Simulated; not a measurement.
**Te_C (+1) in a 54-atom cell of SiC (F-43m)**

Aim: the structure, spin and electronic states of Te_C in SiC (F-43m) with charge +1. The model is a cell of 54 host atoms with 1 C taken out and 1 Te put in.

Calculated with an electronic-structure code; plane-wave PAW DFT, r2SCAN; relaxation and single points of a defect supercell at fixed charge in a uniform background.

**1. Set-up**

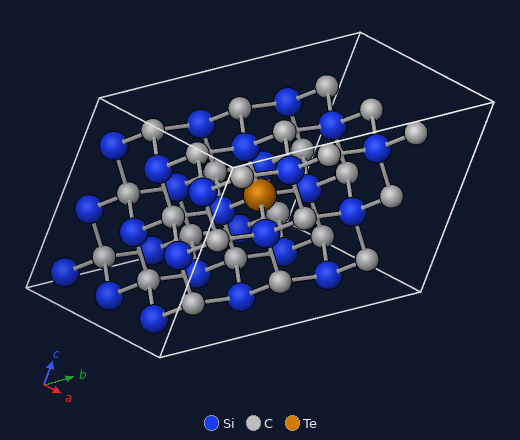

Start, viewed slightly off an axis; silicon blue, carbon light grey, tellurium orange.

The cell holds 54 atoms: 27 Si, 26 C and 1 Te. Cell: a = 9.242 Å, b = 9.242 Å, c = 9.242 Å, α = 60.0°, β = 60.0°, γ = 60.0°. It derives from SiC (space group F-43m). Nearest the centre at fractional (0.417, 0.417, 0.417): Te28 at 0.00 Å, Si29 at 1.89 Å, Si33 at 1.89 Å, Si45 at 1.89 Å, Si27 at 1.89 Å, C46 at 3.08 Å, C34 at 3.08 Å, C16 at 3.08 Å. The cell carries charge +1.

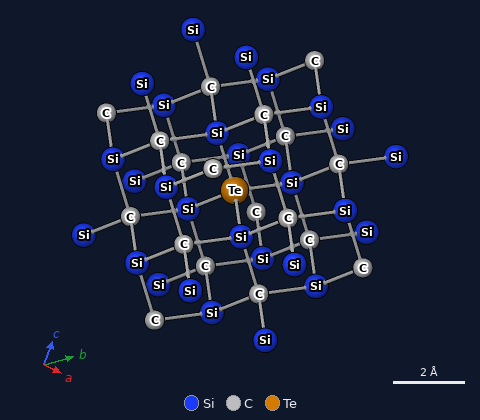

The atoms within 5 Å of the centre.

Structure file:

```xyz
54
Lattice="0.0000 6.5349 6.5349 6.5349 0.0000 6.5349 6.5349 6.5349 0.0000" Properties=species:S:1:pos:R:3 pbc="T T T"
Si    0.0000    0.0000    0.0000
C     1.0891    1.0891    1.0891
Si    2.1783    2.1783    0.0000
C     3.2674    3.2674    1.0891
Si    4.3566    4.3566    0.0000
C     5.4457    5.4457    1.0891
Si    2.1783    0.0000    2.1783
C     3.2674    1.0891    3.2674
Si    4.3566    2.1783    2.1783
C     5.4457    3.2674    3.2674
Si    6.5349    4.3566    2.1783
C     7.6240    5.4457    3.2674
Si    4.3566    0.0000    4.3566
C     5.4457    1.0891    5.4457
Si    6.5349    2.1783    4.3566
C     7.6240    3.2674    5.4457
Si    8.7132    4.3566    4.3566
C     9.8023    5.4457    5.4457
Si    0.0000    2.1783    2.1783
C     1.0891    3.2674    3.2674
Si    2.1783    4.3566    2.1783
C     3.2674    5.4457    3.2674
Si    4.3566    6.5349    2.1783
C     5.4457    7.6240    3.2674
Si    2.1783    2.1783    4.3566
C     3.2674    3.2674    5.4457
Si    4.3566    4.3566    4.3566
Te    5.4457    5.4457    5.4457
Si    6.5349    6.5349    4.3566
C     7.6240    7.6240    5.4457
Si    4.3566    2.1783    6.5349
C     5.4457    3.2674    7.6240
Si    6.5349    4.3566    6.5349
C     7.6240    5.4457    7.6240
Si    8.7132    6.5349    6.5349
C     9.8023    7.6240    7.6240
Si    0.0000    4.3566    4.3566
C     1.0891    5.4457    5.4457
Si    2.1783    6.5349    4.3566
C     3.2674    7.6240    5.4457
Si    4.3566    8.7132    4.3566
C     5.4457    9.8023    5.4457
Si    2.1783    4.3566    6.5349
C     3.2674    5.4457    7.6240
Si    4.3566    6.5349    6.5349
C     5.4457    7.6240    7.6240
Si    6.5349    8.7132    6.5349
C     7.6240    9.8023    7.6240
Si    4.3566    4.3566    8.7132
C     5.4457    5.4457    9.8023
Si    6.5349    6.5349    8.7132
C     7.6240    7.6240    9.8023
Si    8.7132    8.7132    8.7132
C     9.8023    9.8023    9.8023
```

The host's dielectric constants go in as inputs: 7.06 for the electrons alone, 10.43 with the ions, computed on the host (DFPT, PBEsol, on the r2SCAN cell), and a cell off the functional's own equilibrium shifts the ionic part.

The cell's shortest repeat is 9.2 Å.

The run is spin-polarised, with the moment locked to 1 μB.

**2. Relaxing the atoms, r2SCAN**

Each atom starts 0.05 Å or so off its site in a random direction: a symmetric start keeps its symmetry, and would miss off-centre moves and Jahn–Teller distortions. Forces are taken on a 2×2×2 shifted mesh. The cell holds 1 electron fewer than the neutral one, with a uniform background that keeps it neutral on the whole. The electron count is odd, so at least one spin is unpaired; this run locks the moment at 1 μB.

Contents of qp1_M1.relax/input.yaml:

```yaml
crystal:
  lattice:
    - [0.0, 2.17829624, 2.17829624]
    - [2.17829624, 0.0, 2.17829624]
    - [2.17829624, 2.17829624, 0.0]
  atoms:
    - { symbol: Si, position: [0.0, 0.0, 0.0] }
    - { symbol: C, position: [0.25, 0.25, 0.25] }
  supercell: [3, 3, 3]
  defects: [{ substitution: { at: 27, symbol: Te } }]
total_charge: 1
basis:
  ecutwfc: 500
  xc_grid: 2
hamiltonian:
  xc: r2scan
  pseudopotentials: { kind: paw, paw: { folder: soft_1 } }
kpoints:
  mp_grid: { grid: [2, 2, 2], shift: [0.5, 0.5, 0.5] }
magnetization:
  spin_polarized: true
  initial_magnetization: 1
  spin_locking: { lock_magnetization: hard }
scf:
  occupations: { method: fixed }
  max_iter: 100
output:
  forces: true
  charged_corrections: { epsilon: 7.06, static_epsilon: 10.43 }
relax:
  f_tol: 0.02
  max_steps: 80
  random_displacement: { amplitude: 0.05, seed: 2011 }
checkpoint:
  write: "../qp1_M1.relax.run"
  compress: false
  write_wavefunctions: true
  write_every: 100000
```

Started as:

```bash
$ dft run input.yaml --threads 4 --pin off --max-ram 7536MiB --backend cpu --events-out ev --progress --plain --runs-dir out
```

Numbers of over 12 decimals in the logs are rounded to 6 here.

Log:

```text
[... repeated set-up lines and file paths are left out, and long positions are rounded to six places ...]
Warning: This run holds its total moment fixed (magnetization.spin_locking.lock_magnetization: hard) and mixes its density by anderson or broyden (scf.mixing.algorithm, typed or taken by auto). [...]
Engine: dft, aarch64-unknown-linux-gnu
Pseudopotentials: kind: paw
Pseudopotential: Si, paw, valence charge 4, recommended cutoff 500 eV (meta_gga), soft_1/Si.paw
Pseudopotential: C, paw, valence charge 4, recommended cutoff 500 eV (meta_gga), soft_1/C.paw
Pseudopotential: Te, paw, valence charge 16, recommended cutoff 500 eV (meta_gga), soft_1/Te.paw
Functional definition: r2SCAN
  parameter k0 = 0.174
  parameter k1 = 0.065
  parameter a1 = 4.9479
  exchange = r2scan_x(k0 = k0, k1 = k1, a1 = a1)
  correlation = r2scan_c
Crystal: 54 atoms, lattice volume = 558.142 Å³
Basis set: ecut = 500 eV, 14163 PW (Γ), exchange–correlation on 144×144×144 points (8 copies of the dense FFT grid, shifted against one another)
Bands: 168, of which v1, the nominal top of the filled ones, is band 114 counted from 1 (113 counted from 0)
Symmetry: 1 space group operations
k-points: 4 of 8 (time reversal used)
Non-local potential: Si, projectors of the file, l = 0: 2, l = 1: 2, l = 2: 1
Non-local potential: C, projectors of the file, l = 0: 2, l = 1: 2, l = 2: 1
Non-local potential: Te, projectors of the file, l = 0: 2, l = 1: 2, l = 2: 2, l = 3: 1
PAW form: soft (Blöchl's): semilocal exchange-correlation on the pseudo side does not see the compensation charge
PAW frozen core: Si, regenerated for the run's functional (the file was generated under x = pbe(κ = 0.804, μ = 0.219515), c = pbe(β = 0.066725))
PAW frozen core: C, regenerated for the run's functional (the file was generated under x = pbe(κ = 0.804, μ = 0.219515), c = pbe(β = 0.066725))
PAW frozen core: Te, regenerated for the run's functional (the file was generated under x = pbe(κ = 0.804, μ = 0.219515), c = pbe(β = 0.066725))
PAW one-centre angular grid: Si, 302 points (default); XC on 160 Gauss nodes
PAW one-centre angular grid: C, 302 points (default); XC on 219 of its mesh's 2255 points in the sphere
PAW one-centre angular grid: Te, 590 points (default); XC on 160 Gauss nodes
Initial density: superposition of atomic densities (chi_scale 0.1, normalization cell)
Starting moments: Σ|m| = 1 μB on 54 of 54 sites
Initial wavefunctions: pseudopotential atomic-orbital guess
Functional: x = r2scan, c = r2scan; τ floored in thin density (d = 2e-4 eV/Å³)
SCF iter   1: F=—  HF=-30830.273430 eV  |F-HF|=—  |Δ(HF+E_count)|=         —  Δρ=7.32e-2 (↑7.21e-2 ↓7.32e-2)  dr2=1.51e2  dr2_τ=3.73e0  dr2_m=7.78e-3  M=1.000 μB ∫|m|=1.000 μB  β_m=1.20  ethr=3.10e-3  ⟨swp⟩=5.0  Hψ=4682  notcnv=0  defer=412
preconditioner: auto → Resta (q_TF=auto, 2.348 Å⁻¹)  ε∞=3.9  [insulator: Δε(μ)=0.064 eV  Ē_g=13.713 eV  n_scr=112 (ndim 8)  ℏωp=23.2 eV  f_vac=0.000  ε∞_Penn≈3.9]
spin=Collinear: Resta preconditioning applied to the charge; magnetization (m = ρ↑ − ρ↓) channel mixes plain (no charge-response kernel on spin).
SCF iter   2: F=—  HF=-30801.205302 eV  |F-HF|=—  |Δ(HF+E_count)|=    2.91e1  Δρ=4.22e-2 (↑4.21e-2 ↓4.22e-2)  dr2=4.84e1  dr2_τ=2.06e-1  dr2_m=4.41e-4  M=1.000 μB ∫|m|=1.027 μB  β_m=1.20  ethr=3.10e-3  ⟨swp⟩=3.0  Hψ=2372  notcnv=0  defer=412  κ⁻¹=1.0e0(r=1)
SCF iter   3: F=—  HF=-30792.144312 eV  |F-HF|=—  |Δ(HF+E_count)|=    9.06e0  Δρ=1.61e-2 (↑1.61e-2 ↓1.61e-2)  dr2=4.06e0  dr2_τ=1.83e-2  dr2_m=1.09e-4  M=1.000 μB ∫|m|=1.065 μB  β_m=1.20  ethr=3.10e-3  ⟨swp⟩=3.2  Hψ=2363  notcnv=0  defer=417  κ⁻¹=5.8e-2(r=2)
SCF iter   4: F=—  HF=-30792.513785 eV  |F-HF|=—  |Δ(HF+E_count)|=   3.69e-1  Δρ=1.07e-2 (↑1.07e-2 ↓1.07e-2)  dr2=1.54e0  dr2_τ=7.63e-3  dr2_m=1.89e-5  M=1.000 μB ∫|m|=1.067 μB  β_m=1.20  ethr=1.79e-3  ⟨swp⟩=2.6  Hψ=1696  notcnv=0  defer=420  κ⁻¹=3.7e-3(r=3)
SCF iter   5: F=—  HF=-30792.758132 eV  |F-HF|=—  |Δ(HF+E_count)|=   2.44e-1  Δρ=1.34e-3 (↑1.34e-3 ↓1.32e-3)  dr2=3.93e-2  dr2_τ=4.75e-4  dr2_m=1.25e-4  M=1.000 μB ∫|m|=1.062 μB  β_m=1.20  ethr=6.79e-4  ⟨swp⟩=3.1  Hψ=1876  notcnv=0  defer=420  κ⁻¹=7.1e-5(r=4)
SCF iter   6: F=—  HF=-30792.754742 eV  |F-HF|=—  |Δ(HF+E_count)|=   3.39e-3  Δρ=8.93e-4 (↑8.93e-4 ↓8.91e-4)  dr2=1.62e-2  dr2_τ=8.12e-5  dr2_m=3.35e-6  M=1.000 μB ∫|m|=1.058 μB  β_m=1.20  ethr=1.73e-5  ⟨swp⟩=3.0  Hψ=1674  notcnv=0  defer=420  κ⁻¹=6.8e-5(r=5)
SCF iter   7: F=—  HF=-30792.756894 eV  |F-HF|=—  |Δ(HF+E_count)|=   2.15e-3  Δρ=3.22e-4 (↑3.22e-4 ↓3.18e-4)  dr2=1.84e-3  dr2_τ=8.87e-6  dr2_m=9.04e-6  M=1.000 μB ∫|m|=1.056 μB  β_m=1.20  ethr=7.13e-6  ⟨swp⟩=3.9  Hψ=1921  notcnv=0  defer=420  κ⁻¹=3.1e-6(r=6)
SCF iter   8: F=—  HF=-30792.756901 eV  |F-HF|=—  |Δ(HF+E_count)|=   6.24e-6  Δρ=2.09e-4 (↑2.09e-4 ↓1.98e-4)  dr2=7.11e-4  dr2_τ=3.64e-6  dr2_m=3.11e-6  M=1.000 μB ∫|m|=1.057 μB  β_m=1.20  ethr=8.12e-7  ⟨swp⟩=2.4  Hψ=2106  notcnv=0  defer=420  κ⁻¹=2.1e-6(r=7)
SCF iter   9: F=—  HF=-30792.757118 eV  |F-HF|=—  |Δ(HF+E_count)|=   2.18e-4  Δρ=3.60e-5 (↑3.60e-5 ↓3.52e-5)  dr2=2.28e-5  dr2_τ=2.44e-7  dr2_m=5.22e-7  M=1.000 μB ∫|m|=1.057 μB  β_m=1.20  ethr=3.13e-7  ⟨swp⟩=2.0  Hψ=1886  notcnv=0  defer=420  κ⁻¹=2.0e-7(r=8)
SCF iter  10: F=—  HF=-30792.757119 eV  |F-HF|=—  |Δ(HF+E_count)|=   4.48e-7  Δρ=2.09e-5 (↑2.01e-5 ↓2.09e-5)  dr2=7.05e-6  dr2_τ=3.05e-8  dr2_m=3.56e-8  M=1.000 μB ∫|m|=1.057 μB  β_m=1.20  ethr=4.41e-9  ⟨swp⟩=4.5  Hψ=4062  notcnv=0  κ⁻¹=8.6e-8(r=8)
SCF iter  11: F=—  HF=-30792.757116 eV  |F-HF|=—  |Δ(HF+E_count)|=   2.79e-6  Δρ=9.76e-6 (↑9.76e-6 ↓8.69e-6)  dr2=1.29e-6  dr2_τ=8.12e-9  dr2_m=3.17e-8  M=1.000 μB ∫|m|=1.057 μB  β_m=1.20  ethr=3.10e-9  ⟨swp⟩=4.0  Hψ=3851  notcnv=0  κ⁻¹=3.0e-7(r=8)
SCF iter  12: F=-30792.757116 eV  HF=-30792.757116 eV  |F-HF|=1.28e-7  |Δ(HF+E_count)|=   1.41e-7  Δρ=4.39e-6 (↑4.23e-6 ↓4.39e-6)  dr2=2.91e-7  dr2_τ=2.13e-9  dr2_m=1.46e-9  M=1.000 μB ∫|m|=1.057 μB  ethr=5.67e-10  ⟨swp⟩=3.0  Hψ=3101  notcnv=0
SCF 1 converged in 12 iterations: F = -30792.757116 eV  dr2 = 2.91e-7
  greatest PAW one-centre occupation: 0.999 electrons in one spin orbital (limit 2), on the Te atom at site 27 (counted from 0), in its partial waves of l = 2
relax step   1: F+E_penalty+E_count = -30792.75711630 eV  Δ(F+E_penalty+E_count) = +0.000e0 eV  max|allowed force component| = 1.887e1 eV/Å  Δτ_max = 0.0000 Å  (12 SCF iters, dr2 threshold 1.00e-5 eV, accepted)
[... the SCF cycles and remarks between the steps are left out from here to the last step ...]
[...]
SCF iter   2: F=—  HF=-30812.602718 eV  |F-HF|=—  |Δ(HF+E_count)|=   1.59e-4  Δρ=5.89e-5 (↑5.89e-5 ↓4.73e-5)  dr2=5.84e-5  dr2_τ=6.47e-8  dr2_m=7.81e-7  M=1.000 μB ∫|m|=1.074 μB  β_m=1.20  ethr=4.26e-8  ⟨swp⟩=2.1  Hψ=2270  notcnv=0  defer=419  κ⁻¹=1.0e0(r=1)
SCF iter   3: F=—  HF=-30812.602721 eV  |F-HF|=—  |Δ(HF+E_count)|=   3.46e-6  Δρ=3.73e-5 (↑3.73e-5 ↓3.48e-5)  dr2=3.21e-5  dr2_τ=2.63e-8  dr2_m=2.59e-8  M=1.000 μB ∫|m|=1.074 μB  β_m=1.20  ethr=2.57e-8  ⟨swp⟩=2.1  Hψ=1646  notcnv=0  defer=419  κ⁻¹=1.1e-1(r=2)
SCF iter   4: F=—  HF=-30812.602722 eV  |F-HF|=—  |Δ(HF+E_count)|=   4.61e-7  Δρ=1.52e-5 (↑9.73e-6 ↓1.52e-5)  dr2=4.03e-6  dr2_τ=9.58e-9  dr2_m=8.80e-8  M=1.000 μB ∫|m|=1.074 μB  β_m=1.20  ethr=1.41e-8  ⟨swp⟩=2.0  Hψ=1818  notcnv=0  defer=419  κ⁻¹=2.8e-2(r=3)
SCF iter   5: F=—  HF=-30812.602724 eV  |F-HF|=—  |Δ(HF+E_count)|=   1.93e-6  Δρ=5.53e-6 (↑5.53e-6 ↓5.52e-6)  dr2=5.80e-7  dr2_τ=1.34e-9  dr2_m=2.83e-9  M=1.000 μB ∫|m|=1.074 μB  β_m=1.20  ethr=1.77e-9  ⟨swp⟩=2.5  Hψ=1891  notcnv=0  defer=419  κ⁻¹=1.5e-3(r=4)
SCF iter   6: F=—  HF=-30812.602724 eV  |F-HF|=—  |Δ(HF+E_count)|=   2.52e-7  Δρ=2.47e-6 (↑2.47e-6 ↓2.34e-6)  dr2=8.29e-8  dr2_τ=3.83e-10  dr2_m=4.29e-9  M=1.000 μB ∫|m|=1.074 μB  β_m=1.20  ethr=4.41e-11  ⟨swp⟩=3.0  Hψ=4712  notcnv=0  κ⁻¹=7.5e-4(r=5)
SCF iter   7: F=—  HF=-30812.602724 eV  |F-HF|=—  |Δ(HF+E_count)|=   8.72e-8  Δρ=1.36e-6 (↑1.36e-6 ↓1.23e-6)  dr2=2.95e-8  dr2_τ=9.91e-11  dr2_m=1.44e-9  M=1.000 μB ∫|m|=1.074 μB  β_m=1.20  ethr=3.65e-11  ⟨swp⟩=4.1  Hψ=3559  notcnv=0  κ⁻¹=1.1e-4(r=6)
SCF iter   8: F=-30812.602724 eV  HF=-30812.602724 eV  |F-HF|=3.30e-9  |Δ(HF+E_count)|=   3.68e-8  Δρ=5.74e-7 (↑5.74e-7 ↓4.47e-7)  dr2=4.23e-9  dr2_τ=2.20e-11  dr2_m=1.28e-10  M=1.000 μB ∫|m|=1.074 μB  ethr=1.30e-11  ⟨swp⟩=4.1  Hψ=3798  notcnv=0
SCF 8 converged in 8 iterations: F = -30812.602724 eV  dr2 = 4.23e-9
relax step   8: F+E_penalty+E_count = -30812.60272423 eV  Δ(F+E_penalty+E_count) = -1.507e-4 eV  max|allowed force component| = 1.083e-2 eV/Å  Δτ_max = 0.0041 Å  (8 SCF iters, accepted)
NSCF: frozen V_eff on 4 k-points
the band table was solved once a step of the walk had ended and its energy, with any forces and stress, was formed, with the checks that follow a solve (7821 applications of the Hamiltonian). They found nothing against the state; [...]
iter 1 solved again at ethr=1.87e-12 eV; its pass at ethr=3.10e-3 eV (dr2=4.24e-9 eV) is discarded
SCF iter   1: F=—  HF=-30812.602724 eV  |F-HF|=—  |Δ(HF+E_count)|=         —  Δρ=5.74e-7 (↑5.74e-7 ↓4.47e-7)  dr2=4.23e-9  dr2_τ=2.20e-11  dr2_m=1.28e-10  M=1.000 μB ∫|m|=1.074 μB  β_m=1.20  ethr=1.87e-12  ⟨swp⟩=2.4  Hψ=4658  notcnv=0
SCF iter   2: F=-30812.602724 eV  HF=-30812.602724 eV  |F-HF|=2.18e-9  |Δ(HF+E_count)|=   1.97e-9  Δρ=4.15e-7 (↑4.15e-7 ↓3.74e-7)  dr2=2.92e-9  dr2_τ=6.34e-12  dr2_m=1.02e-11  M=1.000 μB ∫|m|=1.074 μB  ethr=1.86e-12  ⟨swp⟩=2.5  Hψ=2280  notcnv=0
SCF 9 converged in 2 iterations: F = -30812.602724 eV  dr2 = 2.92e-9
NSCF: frozen V_eff on 4 k-points
the band table was solved once a step of the walk had ended and its energy, with any forces and stress, was formed, with the checks that follow a solve (4999 applications of the Hamiltonian). They found nothing against the state; [...]
SCF converged after 2 iterations
Stability not checked: this state was not tested for a lower state beside it, because the mixer in use, unlike msr1, does not test its closes by its own steps (another_mixer; see scf.mixing.algorithm and scf.lower_state_search)
Magnetization: 1.0000 μB (114.0000 up, 113.0000 down)
Absolute magnetization: 1.0751 μB (∫|ρ↑−ρ↓|, with the PAW one-centre terms)
Spin contamination: 0.0034 ħ² per cell (⟨S²⟩ above its minimum at these occupations)
Per-site moments (μB) at R_I (Å): [(0.00284458, 0.777284), (0.00589434, 0.779144), (0.00431411, 0.763421), [... 51 left out ...]
Free energy (F): -30812.602724 eV
Harris-Foulkes:  -30812.602724 eV  (|F-HF|=2.18e-9)
Internal energy: -30812.602724 eV  (E = F + TS)
E sigma→0 (E₀):  -30812.602724 eV
Fermi energy:    11.918584 (↑ 11.923994, ↓ 9.984980) eV
--- Per-component energies (eV) ---
  E_band       = 527.128999
  E_kinetic    = 3719.384228
  E_local      = -4235.023727  (includes V_loc(G=0)·N_el)
  E_nonlocal   = 1239.220160
  E_hartree    = 1772.810879
  E_xc         = -2807.905980
  E_vxc        = -3229.250511  (∫ρ·V_xc dr)
  E_paw        = -21338.394870  (= ΣΔE_a)
  E_vpaw       = -664.107792  (= ΣTr[D̂ρ^β])
  E_aug_tail   = 0.000390  (compensation charges beyond the density's cutoff)
  E_vtau       = 151.284490  (kinetic-family band-sum trace: ∫τ·v_τ [+ j·A + Jᵃ·Aᵃ] dr)
  E_ewald      = -9160.270862
  E_core_change = -2.422941  (= ΣΔE_core)
  E_smearing   = -0.000000  (= −TS)
  E_closure    = -0.000000  (closes the sum)
  E_deformation_potential = 18.678039  (in the stress; not in F)
  Σ components = -30812.602724   (vs F -30812.602724, Δ=0.00e0)
--- Forces (eV/Å), atoms counted from 1 ---
  atom   1  Si     0.00152925     0.00128783     0.00052030
  atom   2  C      0.00021294     0.00032328     0.00010370
  [... 9 atoms left out ...]
  atom  12  C     -0.00157695     0.00116815     0.00041016
  [... 3 atoms left out ...]
  atom  16  C     -0.00162594     0.00031474     0.00180205
  [... 10 atoms left out ...]
  atom  27  Si    -0.00532487    -0.00499808    -0.00527244
  atom  28  Te     0.00762434     0.00844102     0.01084520
  atom  29  Si    -0.00154155    -0.00183799     0.00130927
  atom  30  C     -0.00030989    -0.00031056    -0.00034290
  [... 2 atoms left out ...]
  atom  33  Si    -0.00300915     0.00252487    -0.00218836
  atom  34  C     -0.00059188    -0.00172163    -0.00031008
  [... 10 atoms left out ...]
  atom  45  Si     0.00272030    -0.00280755    -0.00332766
  atom  46  C     -0.00099668    -0.00034517    -0.00078143
  [... 8 atoms left out ...]
  max |Σ_I F_I| component: 7.10e-4 eV/Å
--- Charged-cell corrections in eV (Makov–Payne, q = +1.000 e, ε = 10.430) ---
  F (periodic)     = -30812.602724  (uncorrected; the corrections below are reported, never added to it)
  E_corr1          = +0.242156  (monopole, q²α_M/2εL)
  F Makov-Payne    = -30812.360568  (F + E_corr1; no measured alignment; for a localised charge, not one spread in a band: unchecked)
  no potential alignment in this run, which stands beside a crystal: run the host's input off dft write-host-input, and read the two finished runs by dft place-levels (neither reads a slab, a wire or a sheet, whose cell leaves a vacuum)
--- Band table (eV; the first three rows and the last of 8) ---
  k-point 0 ↑: bands = ["-27.3854", "-27.3854", "-27.3816", "-27.3368", [... 160 left out ...] "18.3771", "18.6430", "18.8806", "18.8806"]
  k-point 1 ↑: bands = ["-27.3854", "-27.3854", "-27.3816", "-27.3368", [... 160 left out ...] "18.5903", "18.6544", "18.7095", "18.7329"]
  [... further k-points left out ...]
--- Relaxed structure (8 steps of the walk, 8 accepted, 0 SCFs on fresh bases) ---
  F+E_penalty+E_count = -30812.60272423 eV   max|allowed force component| = 1.083e-2 eV/Å
  atoms:
    - { symbol: Si, position: [-0.000303, -0.000111, 0.000150] }
    - { symbol: C, position: [0.083132, 0.083327, 0.083591] }
    [... 9 atoms left out ...]
    - { symbol: C, position: [0.076938, 0.417585, 0.754928] }
    [... 3 atoms left out ...]
    - { symbol: C, position: [0.076931, 0.754660, 0.417857] }
    [... 10 atoms left out ...]
    - { symbol: Si, position: [0.312729, 0.312925, 0.313190] }
    - { symbol: Te, position: [0.415511, 0.415709, 0.415989] }
    - { symbol: Si, position: [0.314503, 0.314692, 0.723217] }
    - { symbol: C, position: [0.417472, 0.417667, 0.754788] }
    [... 2 atoms left out ...]
    - { symbol: Si, position: [0.314495, 0.722952, 0.314967] }
    - { symbol: C, position: [0.417475, 0.754518, 0.417938] }
    [... 10 atoms left out ...]
    - { symbol: Si, position: [0.722758, 0.314697, 0.314957] }
    - { symbol: C, position: [0.754324, 0.417671, 0.417934] }
    [... 8 atoms left out ...]
```

It took 7.1 min on 4 threads of Arm Neoverse V2, shared host; peak memory 3.3 GiB; 27 min of CPU time.

(Part 1 of 2 ends here.)

[Logs are printed without paths, hosts, clocks, repeated set-up lines and the standing remarks that a program may print on its own settings, such as how far it seeks lower states.]

[Hosts, paths, dates, database ids (printed as entryN), source tags and the programs' standing remarks are cut or masked in the printed files.]

[A defect's name tells the site on which it was built; relaxed atoms can leave that site.]

[For some hosts the program warned that the k-mesh of the response run may be too coarse for force constants and the static dielectric constant; such warnings are not shown here.]
